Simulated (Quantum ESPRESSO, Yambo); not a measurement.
AlAs (F-43m), treated twice.

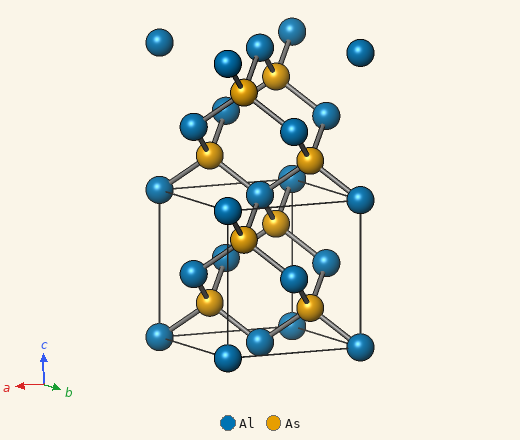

The structure (aluminium blue, arsenic orange). Bonds to atoms that aren't drawn are left out. 1×1×2 conventional cells are drawn. Some periodic images of atoms are drawn too.

```xyz
2
Lattice="0.0000 2.8304 2.8304 2.8304 0.0000 2.8304 2.8304 2.8304 0.0000" Properties=species:S:1:pos:R:3 pbc="T T T"
Al    0.0000    0.0000    0.0000
As    1.4152    1.4152    1.4152
```

The cell and positions come from the Crystallography Open Database and are kept as given unless a step says otherwise.

The first (Yambo, G0W0 on PBE, norm-conserving files, 4×4×4 mesh, 127 bands, screening to 142.9 eV, Godby-Needs plasmon pole) moved the gap on the mesh from 1.44 eV to 2.50 eV.

Question: What gap does the second give (Yambo, G0W0 on PBE, norm-conserving files, 4×4×4 mesh, 300 bands, screening to 217.7 eV, Godby-Needs plasmon pole)?

2.58 eV, that is +0.08 eV from the first. More bands and a higher cutoff deepen the correlation part, unequally for the two edges.

In the G0W0 run levels were corrected at 2 k points alone, so a gap called «on the mesh» is the least over those, and an edge elsewhere would be missed.

The 4×4×4 mesh is coarse for this cell, which bears on the long-range parts of exchange and screening.

Measured cost of this study's runs, whether or not they are used above (PBE, AlAs, 2 atoms, cutoff 76 Ry), all on 4 MPI ranks of Arm Neoverse V1, shared host:

| program | run | k-mesh | bands | wall time |
| --- | --- | --- | --- | --- |
| Quantum ESPRESSO's pw.x | SCF | 6×6×6 | – | 6 s |
| Quantum ESPRESSO's pw.x | states at fixed density | 4×4×4 | 300 | 28 s |

Each time is that of one step. Some steps read the files of earlier runs, which need not all be listed here.

[Paths, hosts, dates, memory and timing lines, banners, echoed tables and standing remarks are left out of the program output.]

[Logs are printed without paths, hosts, clocks, repeated set-up lines and the standing remarks that a program may print on its own settings, such as how far it seeks lower states.]

[Runs of the session that timed out or met a known fault of the program may be left out.]

[Hosts, paths, dates, database ids (printed as entryN), source tags and the programs' standing remarks are cut or masked in the printed files.]

[This study's Quantum ESPRESSO runs used version 7.5.]
